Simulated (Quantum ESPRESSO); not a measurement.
# The crystal structure of BaF₂

Frankdicksonite (BaF₂) in the cubic space group Fm3̄m, with a = 6.076 Å. This is the relaxed structure, by LDA in Quantum ESPRESSO.

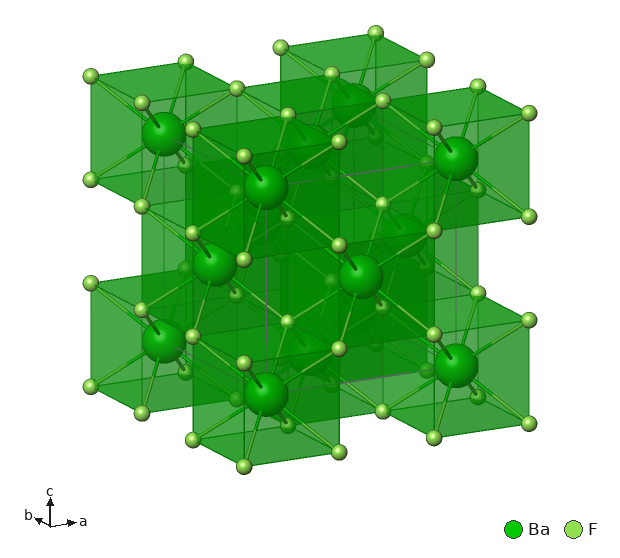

The Ba atoms sit inside the shaded polyhedra. The frame is the conventional cell. Atoms beyond the cell are drawn where they complete the neighbours of those inside.

Each Ba has eight F neighbours, 2.63 Å away, at the corners of a regular cube. The BaF₈ cubes share edges with one another. Each F is bound to four Ba. Taken together, the bonds run through the whole crystal in three dimensions.

With 4 formula units in a cell of 224.3 Å³ the density is 5.19 g/cm³.

Measured cost: 12 s on 8 MPI ranks of Arm Neoverse V2, shared host (Quantum ESPRESSO's pw.x, cell relaxation, LDA, BaF2, 3 atoms, k-mesh 6×6×6, cutoff 612.3 eV).

[This study's Quantum ESPRESSO runs used version 7.5.]
